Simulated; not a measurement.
# Charge state +2 of V_O (site 1) in HfO2 (P2_1/c)

Aim: the structure, spin and electronic states of V_O (site 1) in HfO2 (P2_1/c) with charge +2. The model is a cell of 24 host atoms with 1 O taken out.

Program: an electronic-structure code. Level of theory: plane-wave PAW DFT, r2SCAN; relaxation and single points of a defect supercell at fixed charge in a uniform background. Results are calculated unless marked as measured.

## (1) The structure

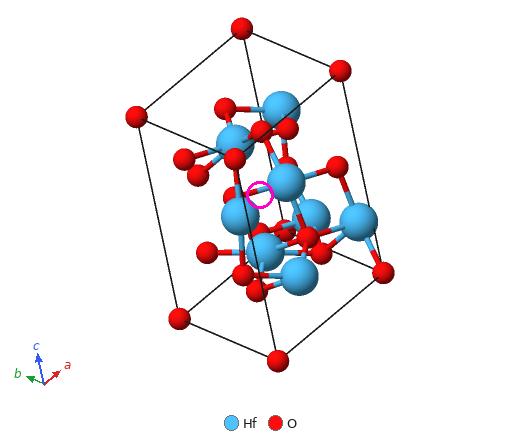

The cell as given, slightly off an axis (hafnium blue, oxygen red). A ring marks the centre wherever it is empty. Bonds to atoms that aren't drawn are left out. Some periodic images of atoms are drawn too.

The cell holds 23 atoms: 8 Hf and 15 O. Its edges and angles: a = 7.409 Å, b = 6.731 Å, c = 7.281 Å, α = 63.7°, β = 65.5°, γ = 61.8°. It derives from HfO2 (space group P2_1/c). Nearest the centre at fractional (0.530, 0.626, 0.304): Hf6 at 2.04 Å, Hf7 at 2.05 Å, Hf4 at 2.14 Å, O10 at 2.53 Å, O22 at 2.57 Å, O20 at 2.79 Å, O21 at 2.79 Å, O17 at 2.83 Å. The cell carries charge +2.

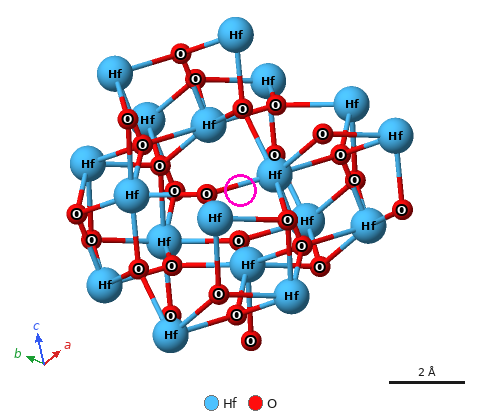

The atoms within 5 Å of the centre. A ring marks the centre wherever it is empty.

Screening for the image-charge correction: ε∞ = principal values (4.69, 5.07, 5.10), ε0 = principal values (14.94, 18.84, 20.97), from a response run on this crystal (DFPT, PBEsol) at that run's own cell.

The cell's shortest repeat is 6.7 Å.

## (2) Geometry, r2SCAN

Each atom starts 0.05 Å or so off its site in a random direction. Forces are taken at one point at (¼, ¼, ¼). The cell holds 2 electrons fewer than the neutral one, with a uniform background that keeps it neutral on the whole.

Contents of qp2.relax/input.yaml:

```yaml
crystal:
  lattice:
    - [-0.87521973, 5.18131446, 5.22383692]
    - [4.23950636, 0.0, 5.22822711]
    - [5.1147261, 5.18131446, 0.00439019]
  atoms:
    - { symbol: Hf, position: [0.44512839, 0.26313306, 0.01304429] }
    - { symbol: Hf, position: [0.94512839, 0.76313306, 0.51304429] }
    - { symbol: Hf, position: [0.01304429, 0.77869425, 0.94512839] }
    - { symbol: Hf, position: [0.51304429, 0.27869425, 0.44512839] }
    - { symbol: Hf, position: [0.05487161, 0.23686694, 0.48695571] }
    - { symbol: Hf, position: [0.55487161, 0.73686694, 0.98695571] }
    - { symbol: Hf, position: [0.48695571, 0.72130575, 0.55487161] }
    - { symbol: Hf, position: [0.98695571, 0.22130575, 0.05487161] }
    - { symbol: O, position: [0.13639828, 0.84202371, 0.60597331] }
    - { symbol: O, position: [0.63639828, 0.34202371, 0.10597331] }
    - { symbol: O, position: [0.10597331, 0.41560471, 0.13639828] }
    - { symbol: O, position: [0.60597331, 0.91560471, 0.63639828] }
    - { symbol: O, position: [0.36360172, 0.65797629, 0.89402669] }
    - { symbol: O, position: [0.86360172, 0.15797629, 0.39402669] }
    - { symbol: O, position: [0.39402669, 0.08439529, 0.36360172] }
    - { symbol: O, position: [0.89402669, 0.58439529, 0.86360172] }
    - { symbol: O, position: [0.30389799, 0.04036516, 0.0295775] }
    - { symbol: O, position: [0.80389799, 0.54036516, 0.5295775] }
    - { symbol: O, position: [0.0295775, 0.12615934, 0.80389799] }
    - { symbol: O, position: [0.19610201, 0.45963484, 0.4704225] }
    - { symbol: O, position: [0.69610201, 0.95963484, 0.9704225] }
    - { symbol: O, position: [0.4704225, 0.37384066, 0.69610201] }
    - { symbol: O, position: [0.9704225, 0.87384066, 0.19610201] }
  host:
    repeats: [1, 1, 1]
    atoms:
      - { symbol: Hf, position: [0.44512839, 0.26313306, 0.01304429] }
      - { symbol: Hf, position: [0.94512839, 0.76313306, 0.51304429] }
      # ... 22 more atoms of the perfect host
total_charge: 2
basis:
  ecutwfc: 500
  xc_grid: 2
hamiltonian:
  xc: r2scan
  pseudopotentials: { kind: paw, paw: { folder: soft_1 } }
kpoints:
  mp_grid: { grid: [1, 1, 1], shift: [0.25, 0.25, 0.25] }
scf:
  occupations: { method: fixed }
  max_iter: 100
output:
  forces: true
  charged_corrections:
    epsilon: [[5.04, 0.0, 0.14], [0.0, 5.07, 0.0], [0.14, 0.0, 4.75]]
    static_epsilon: [[20.65, 0.0, 1.35], [0.0, 18.84, 0.0], [1.35, 0.0, 15.26]]
    defect_position: [0.529578, 0.626159, 0.303898]
relax:
  f_tol: 0.02
  max_steps: 80
  random_displacement: { amplitude: 0.05, seed: 1024 }
checkpoint:
  write: "../qp2.relax.run"
  compress: false
  write_wavefunctions: true
  write_every: 100000
```

The run is started by

```sh
$ dft run input.yaml --threads 4 --pin off --max-ram 7536MiB --backend cpu --events-out ev --progress --plain --runs-dir out
```

Numbers of over 12 decimals in the logs are rounded to 6 here.

Output:

```text
[... repeated set-up lines and file paths are left out, and long positions are rounded to six places ...]
Engine: dft, aarch64-unknown-linux-gnu
Pseudopotentials: kind: paw
Pseudopotential: Hf, paw, valence charge 26, recommended cutoff 500 eV (meta_gga), soft_1/Hf.paw
Pseudopotential: O, paw, valence charge 6, recommended cutoff 500 eV (meta_gga), soft_1/O.paw
Functional definition: r2SCAN
  parameter k0 = 0.174
  parameter k1 = 0.065
  parameter a1 = 4.9479
  exchange = r2scan_x(k0 = k0, k1 = k1, a1 = a1)
  correlation = r2scan_c
Crystal: 23 atoms, lattice volume = 276.914 Å³
Basis set: ecut = 500 eV, 7031 PW (Γ), exchange–correlation on 120×100×108 points (8 copies of the dense FFT grid, shifted against one another)
Bands: 178, of which v1, the nominal top of the filled ones, is band 148 counted from 1 (147 counted from 0)
Symmetry: 1 space group operations
k-points: 1
Non-local potential: Hf, projectors of the file, l = 0: 3, l = 1: 2, l = 2: 2, l = 3: 3
Non-local potential: O, projectors of the file, l = 0: 2, l = 1: 2, l = 2: 1
PAW form: soft (Blöchl's): semilocal exchange-correlation on the pseudo side does not see the compensation charge
PAW frozen core: Hf, regenerated for the run's functional (the file was generated under x = pbe(κ = 0.804, μ = 0.219515), c = pbe(β = 0.066725))
PAW frozen core: O, regenerated for the run's functional (the file was generated under x = pbe(κ = 0.804, μ = 0.219515), c = pbe(β = 0.066725))
PAW one-centre angular grid: Hf, 974 points (default); XC on 224 Gauss nodes
PAW one-centre angular grid: O, 302 points (default); XC on 160 Gauss nodes
Initial density: superposition of atomic densities (chi_scale 0.1, normalization cell, long waves kept (reshape's long-wave potential 0.12 eV rms))
Initial wavefunctions: pseudopotential atomic-orbital guess
Functional: x = r2scan, c = r2scan; τ floored in thin density (d = 2e-4 eV/Å³)
SCF iter   1: F=—  HF=-134483.606784 eV  |F-HF|=—  |Δ(HF+E_count)|=         —  Δρ=1.17e-1  dr2=3.38e1  dr2_τ=1.33e0  ethr=3.10e-3  ⟨swp⟩=5.0  Hψ=493  notcnv=0  defer=24
preconditioner: auto → Resta (q_TF=auto, 2.759 Å⁻¹)  ε∞=4.3  [insulator: Δε(μ)=1.957 eV  Ē_g=20.533 eV  n_scr=100 (ndim 8)  ℏωp=37.3 eV  f_vac=0.016  ε∞_Penn≈4.3]
SCF iter   2: F=—  HF=-134475.015474 eV  |F-HF|=—  |Δ(HF+E_count)|=    8.59e0  Δρ=5.33e-2  dr2=8.33e0  dr2_τ=5.27e-1  ethr=3.10e-3  ⟨swp⟩=3.0  Hψ=352  notcnv=0  defer=28
SCF iter   3: F=—  HF=-134473.289058 eV  |F-HF|=—  |Δ(HF+E_count)|=    1.73e0  Δρ=2.80e-2  dr2=2.13e0  dr2_τ=2.20e-1  ethr=2.82e-3  ⟨swp⟩=3.0  Hψ=273  notcnv=0  defer=26
SCF iter   4: F=—  HF=-134472.831212 eV  |F-HF|=—  |Δ(HF+E_count)|=   4.58e-1  Δρ=1.03e-2  dr2=2.20e-1  dr2_τ=1.38e-2  ethr=7.20e-4  ⟨swp⟩=3.0  Hψ=306  notcnv=0  defer=28
SCF iter   5: F=—  HF=-134472.940494 eV  |F-HF|=—  |Δ(HF+E_count)|=   1.09e-1  Δρ=5.03e-3  dr2=6.49e-2  dr2_τ=8.91e-3  ethr=7.42e-5  ⟨swp⟩=2.0  Hψ=343  notcnv=0  defer=28
SCF iter   6: F=—  HF=-134472.921864 eV  |F-HF|=—  |Δ(HF+E_count)|=   1.86e-2  Δρ=9.71e-4  dr2=2.73e-3  dr2_τ=3.00e-4  ethr=2.19e-5  ⟨swp⟩=3.0  Hψ=303  notcnv=0  defer=28
SCF iter   7: F=—  HF=-134472.926054 eV  |F-HF|=—  |Δ(HF+E_count)|=   4.19e-3  Δρ=6.95e-4  dr2=1.20e-3  dr2_τ=9.84e-5  ethr=9.23e-7  ⟨swp⟩=2.0  Hψ=302  notcnv=0  defer=28
SCF iter   8: F=—  HF=-134472.926216 eV  |F-HF|=—  |Δ(HF+E_count)|=   1.62e-4  Δρ=3.24e-4  dr2=2.95e-4  dr2_τ=3.68e-5  ethr=4.05e-7  ⟨swp⟩=2.0  Hψ=299  notcnv=0  defer=28
SCF iter   9: F=—  HF=-134472.926013 eV  |F-HF|=—  |Δ(HF+E_count)|=   2.03e-4  Δρ=1.04e-4  dr2=2.66e-5  dr2_τ=1.53e-6  ethr=9.97e-8  ⟨swp⟩=2.0  Hψ=301  notcnv=0  defer=28
SCF iter  10: F=-134472.926023 eV  HF=-134472.926027 eV  |F-HF|=3.91e-6  |Δ(HF+E_count)|=   1.46e-5  Δρ=4.95e-5  dr2=5.73e-6  dr2_τ=6.76e-7  ethr=3.38e-9  ⟨swp⟩=5.0  Hψ=632  notcnv=0
SCF 1 converged in 10 iterations: F = -134472.926023 eV  dr2 = 5.73e-6
  greatest PAW one-centre occupation: 0.999 electrons in one spin orbital (limit 2), on the Hf atom at site 0 (counted from 0), in its partial waves of l = 3
relax step   1: F+E_penalty+E_count = -134472.92602349 eV  Δ(F+E_penalty+E_count) = +0.000e0 eV  max|allowed force component| = 3.660e0 eV/Å  Δτ_max = 0.0000 Å  (10 SCF iters, dr2 threshold 1.00e-5 eV, accepted)
[... the SCF cycles and remarks between the steps are left out from here to the last step ...]
relax step   2: F+E_penalty+E_count = -134474.88778829 eV  Δ(F+E_penalty+E_count) = -1.962e0 eV  max|allowed force component| = 1.453e0 eV/Å  Δτ_max = 0.1949 Å  (8 SCF iters, dr2 threshold 1.00e-4 eV, accepted)
relax step   3: F+E_penalty+E_count = -134475.37531687 eV  Δ(F+E_penalty+E_count) = -4.875e-1 eV  max|allowed force component| = 4.981e-1 eV/Å  Δτ_max = 0.2000 Å  (7 SCF iters, dr2 threshold 1.00e-4 eV, accepted)
relax step   4: F+E_penalty+E_count = -134475.41363421 eV  Δ(F+E_penalty+E_count) = -3.832e-2 eV  max|allowed force component| = 2.002e-1 eV/Å  Δτ_max = 0.0487 Å  (6 SCF iters, dr2 threshold 2.91e-5 eV, accepted)
relax step   5: F+E_penalty+E_count = -134475.42013372 eV  Δ(F+E_penalty+E_count) = -6.500e-3 eV  max|allowed force component| = 3.982e-2 eV/Å  Δτ_max = 0.0293 Å  (6 SCF iters, dr2 threshold 4.71e-6 eV, accepted)
SCF iter   1: F=—  HF=-134475.418054 eV  |F-HF|=—  |Δ(HF+E_count)|=         —  Δρ=1.20e-3  dr2=2.61e-3  dr2_τ=1.95e-2  ethr=9.37e-6  ⟨swp⟩=5.0  Hψ=395  notcnv=0  defer=28
SCF iter   2: F=—  HF=-134475.420734 eV  |F-HF|=—  |Δ(HF+E_count)|=   2.68e-3  Δρ=5.36e-4  dr2=4.48e-4  dr2_τ=4.13e-5  ethr=8.83e-7  ⟨swp⟩=2.0  Hψ=348  notcnv=0  defer=28
SCF iter   3: F=—  HF=-134475.420667 eV  |F-HF|=—  |Δ(HF+E_count)|=   6.69e-5  Δρ=1.83e-4  dr2=3.58e-5  dr2_τ=3.98e-6  ethr=1.51e-7  ⟨swp⟩=2.0  Hψ=303  notcnv=0  defer=28
SCF iter   4: F=—  HF=-134475.420938 eV  |F-HF|=—  |Δ(HF+E_count)|=   2.71e-4  Δρ=7.54e-5  dr2=1.13e-5  dr2_τ=1.63e-6  ethr=1.21e-8  ⟨swp⟩=2.0  Hψ=303  notcnv=0  defer=26
SCF iter   5: F=—  HF=-134475.420932 eV  |F-HF|=—  |Δ(HF+E_count)|=   6.20e-6  Δρ=1.76e-5  dr2=7.74e-7  dr2_τ=1.28e-7  ethr=3.81e-9  ⟨swp⟩=2.0  Hψ=301  notcnv=0  defer=26
SCF iter   6: F=—  HF=-134475.420931 eV  |F-HF|=—  |Δ(HF+E_count)|=   2.62e-7  Δρ=1.13e-5  dr2=2.78e-7  dr2_τ=1.91e-8  ethr=2.61e-10  ⟨swp⟩=2.0  Hψ=301  notcnv=0  defer=26
SCF iter   7: F=-134475.420931 eV  HF=-134475.420932 eV  |F-HF|=4.44e-8  |Δ(HF+E_count)|=   9.82e-8  Δρ=6.77e-6  dr2=9.26e-8  dr2_τ=1.45e-8  ethr=3.38e-11  ⟨swp⟩=5.0  Hψ=634  notcnv=0
SCF 6 converged in 7 iterations: F = -134475.420931 eV  dr2 = 9.26e-8
relax step   6: F+E_penalty+E_count = -134475.42093150 eV  Δ(F+E_penalty+E_count) = -7.978e-4 eV  max|allowed force component| = 8.099e-3 eV/Å  Δτ_max = 0.0091 Å  (7 SCF iters, accepted)
NSCF: frozen V_eff on 1 k-points
the band table was solved once a step of the walk had ended and its energy, with any forces and stress, was formed, with the checks that follow a solve (765 applications of the Hamiltonian). They found nothing against the state; [...]
iter 1 solved again at ethr=3.13e-11 eV; its pass at ethr=3.10e-3 eV (dr2=9.27e-8 eV) is discarded
SCF iter   1: F=—  HF=-134475.420932 eV  |F-HF|=—  |Δ(HF+E_count)|=         —  Δρ=6.77e-6  dr2=9.27e-8  dr2_τ=1.45e-8  ethr=3.13e-11  ⟨swp⟩=1.0  Hψ=495  notcnv=0
SCF iter   2: F=-134475.420932 eV  HF=-134475.420932 eV  |F-HF|=5.24e-9  |Δ(HF+E_count)|=   3.11e-9  Δρ=2.47e-6  dr2=1.52e-8  dr2_τ=2.09e-9  ethr=3.13e-11  ⟨swp⟩=5.0  Hψ=627  notcnv=0
SCF 7 converged in 2 iterations: F = -134475.420932 eV  dr2 = 1.52e-8
NSCF: frozen V_eff on 1 k-points
the band table was solved once a step of the walk had ended and its energy, with any forces and stress, was formed, with the checks that follow a solve (572 applications of the Hamiltonian). They found nothing against the state; [...]
SCF converged after 2 iterations
Free energy (F): -134475.420932 eV
Harris-Foulkes:  -134475.420932 eV  (|F-HF|=5.24e-9)
Internal energy: -134475.420932 eV  (E = F + TS)
E sigma→0 (E₀):  -134475.420932 eV
Fermi energy:    12.133855 eV
--- Per-component energies (eV) ---
  E_band       = -685.926930
  E_kinetic    = 5751.630648
  E_local      = -60062.106682  (includes V_loc(G=0)·N_el)
  E_nonlocal   = 1255.990081
  E_hartree    = 28556.164777
  E_xc         = -3064.062824
  E_vxc        = -3752.355539  (∫ρ·V_xc dr)
  E_paw        = -64247.852679  (= ΣΔE_a)
  E_vpaw       = -1198.744727  (= ΣTr[D̂ρ^β])
  E_aug_tail   = 0.004652  (compensation charges beyond the density's cutoff)
  E_vtau       = 207.324564  (kinetic-family band-sum trace: ∫τ·v_τ [+ j·A + Jᵃ·Aᵃ] dr)
  E_ewald      = -42667.282222
  E_core_change = 2.093316  (= ΣΔE_core)
  E_smearing   = -0.000000  (= −TS)
  E_closure    = 0.000000  (closes the sum)
  E_deformation_potential = 43.666512  (in the stress; not in F)
  Σ components = -134475.420932   (vs F -134475.420932, Δ=0.00e0)
--- Forces (eV/Å), atoms counted from 1 ---
  atom   1  Hf    -0.00195553     0.00746170     0.00067506
  atom   2  Hf     0.00545750     0.00281324    -0.00256496
  atom   3  Hf     0.00044016    -0.00232381    -0.00493370
  atom   4  Hf     0.00240918    -0.00337689     0.00027730
  atom   5  Hf    -0.00055557    -0.00086069    -0.00136579
  atom   6  Hf    -0.00695566    -0.00228963     0.00326100
  atom   7  Hf     0.00211873     0.00798988     0.00160590
  atom   8  Hf     0.00142061    -0.00291471     0.00214081
  atom   9  O      0.00293641     0.00108156    -0.00064410
  atom  10  O      0.00225972     0.00090076    -0.00089066
  atom  11  O      0.00219387    -0.00088824    -0.00056715
  atom  12  O     -0.00216356     0.00080031    -0.00199093
  atom  13  O      0.00079636    -0.00241913     0.00323871
  atom  14  O     -0.00036216     0.00276809    -0.00166713
  atom  15  O     -0.00267036    -0.00074908     0.00115151
  atom  16  O      0.00224302    -0.00048430    -0.00045554
  atom  17  O     -0.00027268    -0.00142314    -0.00183709
  atom  18  O      0.00046590    -0.00118502     0.00200275
  atom  19  O     -0.00015391    -0.00063707     0.00119569
  atom  20  O     -0.00161988    -0.00000982    -0.00147446
  atom  21  O     -0.00131551    -0.00330421     0.00133322
  atom  22  O      0.00025262    -0.00137153     0.00054991
  atom  23  O     -0.00468273    -0.00309717    -0.00087845
  max |Σ_I F_I| component: 3.52e-3 eV/Å
--- Charged-cell corrections in eV (Makov–Payne, q = +2.000 e, ε = [[20.650, 0.000, 1.350], [0.000, 18.840, 0.000], [1.350, 0.000, 15.260]]) ---
  F (periodic)     = -134475.420932  (uncorrected; the corrections below are reported, never added to it)
  E_corr1          = +0.702778  (monopole, q²α_M/2ε̄L, of the cell on which ε is isotropic)
  F Makov-Payne    = -134474.718153  (F + E_corr1; no measured alignment; for a localised charge, not one spread in a band: unchecked)
  no potential alignment in this run, which stands beside a crystal: run the host's input off dft write-host-input, and read the two finished runs by dft place-levels (neither reads a slab, a wire or a sheet, whose cell leaves a vacuum)
--- Band table (eV) ---
  k-point 0: bands = ["-49.9117", "-49.7969", "-49.7012", "-49.5339", [... 170 left out ...] "20.8099", "21.0721", "21.2353", "21.4220"]
--- Relaxed structure (6 steps of the walk, 6 accepted, 0 SCFs on fresh bases) ---
  F+E_penalty+E_count = -134475.42093150 eV   max|allowed force component| = 8.099e-3 eV/Å
  atoms:
    - { symbol: Hf, position: [0.441218, 0.263751, 0.019983] }
    - { symbol: Hf, position: [0.959234, 0.754537, 0.503187] }
    - { symbol: Hf, position: [0.008766, 0.781222, 0.944174] }
    - { symbol: Hf, position: [0.516698, 0.248546, 0.457697] }
    - { symbol: Hf, position: [0.051998, 0.237200, 0.483499] }
    - { symbol: Hf, position: [0.560532, 0.750008, 0.961601] }
    - { symbol: Hf, position: [0.477657, 0.722971, 0.576087] }
    - { symbol: Hf, position: [0.989914, 0.221230, 0.053046] }
    - { symbol: O, position: [0.142296, 0.838621, 0.601503] }
    - { symbol: O, position: [0.616349, 0.386858, 0.132843] }
    - { symbol: O, position: [0.110149, 0.414944, 0.130821] }
    - { symbol: O, position: [0.604236, 0.904900, 0.643267] }
    - { symbol: O, position: [0.365865, 0.655271, 0.892762] }
    - { symbol: O, position: [0.860104, 0.154970, 0.398778] }
    - { symbol: O, position: [0.403623, 0.073092, 0.360633] }
    - { symbol: O, position: [0.894031, 0.586474, 0.858848] }
    - { symbol: O, position: [0.306212, 0.024257, 0.051315] }
    - { symbol: O, position: [0.798358, 0.539683, 0.521906] }
    - { symbol: O, position: [0.047048, 0.123586, 0.797385] }
    - { symbol: O, position: [0.210840, 0.469276, 0.445582] }
    - { symbol: O, position: [0.691440, 0.960641, 0.974163] }
    - { symbol: O, position: [0.466976, 0.383320, 0.681725] }
    - { symbol: O, position: [0.947563, 0.889841, 0.193414] }
```

Run time: 30 s. Hardware: 4 threads of Arm Neoverse V2, shared host; peak memory 0.79 GiB.

Step by step:

| step | energy less that of the first step (eV) | largest force component (eV/Å) |
| --- | --- | --- |
| 1 | 0.0000 | 3.6597 |
| 2 | -1.9618 | 1.4532 |
| 3 | -2.4493 | 0.4981 |
| 4 | -2.4876 | 0.2002 |
| 5 | -2.4941 | 0.0398 |
| 6 | -2.4949 | 0.0081 |

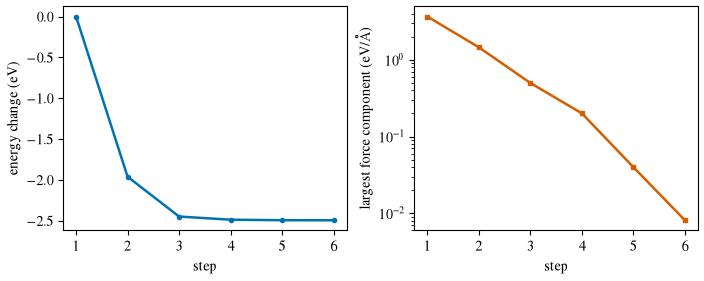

Energy and largest force along the relaxation.

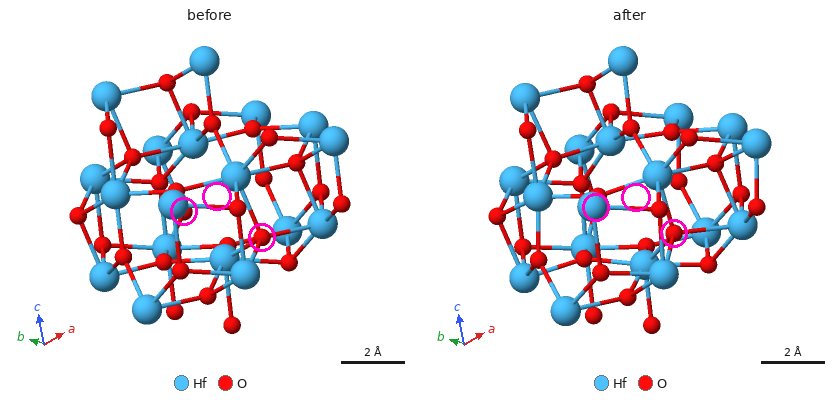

Before and after: the atoms that start within 5 Å of the centre. O10, which moves most, is ringed if it is among them. A ring with no atom in it marks the empty centre.

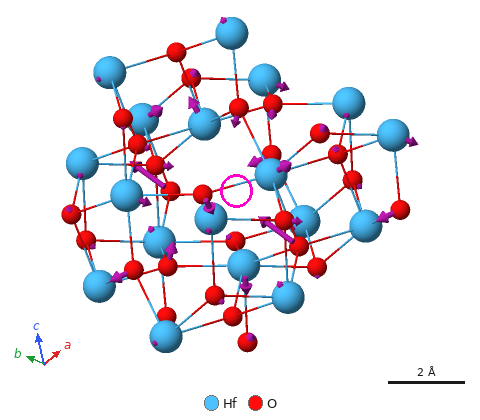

Displacements in the relaxation from the typed sites near the centre, exaggerated, the mean shift taken out; the longest in the cell stands for 0.37 Å. A ring marks the centre wherever it is empty.

The atoms that moved most (Å, from the sites as typed, ahead of the random displacement, the mean shift of all atoms taken out):

| atom | dx | dy | dz | length |
| --- | --- | --- | --- | --- |
| O10 | 0.346 | 0.038 | 0.127 | 0.370 |
| Hf4 | -0.066 | 0.087 | -0.141 | 0.178 |
| O20 | -0.099 | -0.050 | 0.125 | 0.166 |
| Hf6 | -0.078 | -0.100 | 0.095 | 0.159 |
| O23 | 0.075 | -0.130 | -0.039 | 0.155 |
| O17 | 0.041 | 0.127 | -0.075 | 0.153 |
| Hf7 | 0.124 | 0.064 | -0.043 | 0.146 |
| O19 | -0.059 | 0.059 | 0.075 | 0.112 |

Final coordinates:

```xyz
23
Lattice="-0.8752 5.1813 5.2238 4.2395 0.0000 5.2282 5.1147 5.1813 0.0044" Properties=species:S:1:pos:R:3 pbc="T T T"
Hf    0.8342    2.3896    3.6839
Hf    4.9330    7.5773    8.9580
Hf    8.1335    4.9375    4.1343
Hf    2.9425    5.0486    4.0006
Hf    3.4331    2.7746    1.5139
Hf    7.6074    7.8866    6.8536
Hf    5.5935    5.4598    6.2776
Hf    0.3428    5.4039    6.3280
O     6.5073    3.8539    5.1305
O     1.7801    3.8818    5.2429
O     2.3319    1.2485    2.7454
O     6.5976    6.4637    7.8903
O     7.0240    6.5213    5.3410
O     1.9439    6.5227    5.3050
O     1.8012    3.9598    2.4922
O     6.0967    9.0822    7.7403
O     0.0973    1.8525    1.7266
O     4.2587    6.8407    6.9944
O     4.5612    4.3753    0.8954
O     4.0840    3.4011    3.5568
O     8.4501    8.6300    8.6387
O     4.7032    5.9518    4.4465
O     3.9324    5.9118    9.6031
```

The largest force component ends at 0.0081 eV/Å, within the tolerance of 0.02 eV/Å. The energy fell by 2.49 eV, counted from the randomly displaced start.

Neighbours of the ideal centre at the end:

| atom | distance (Å) |
| --- | --- |
| O10 | 2.166 |
| Hf7 | 2.185 |
| Hf6 | 2.196 |
| Hf4 | 2.311 |
| O22 | 2.476 |
| O20 | 2.670 |
| O17 | 2.695 |
| O18 | 2.745 |
| O21 | 2.765 |

[end of part 1 of 2]

[Logs are printed without paths, hosts, clocks, repeated set-up lines and the standing remarks that a program may print on its own settings, such as how far it seeks lower states.]

[Hosts, paths, dates, database ids (printed as entryN), source tags and the programs' standing remarks are cut or masked in the printed files.]

[A defect's name tells the site on which it was built; relaxed atoms can leave that site.]

[For some hosts the program warned that the k-mesh of the response run may be too coarse for force constants and the static dielectric constant; such warnings are not shown here.]
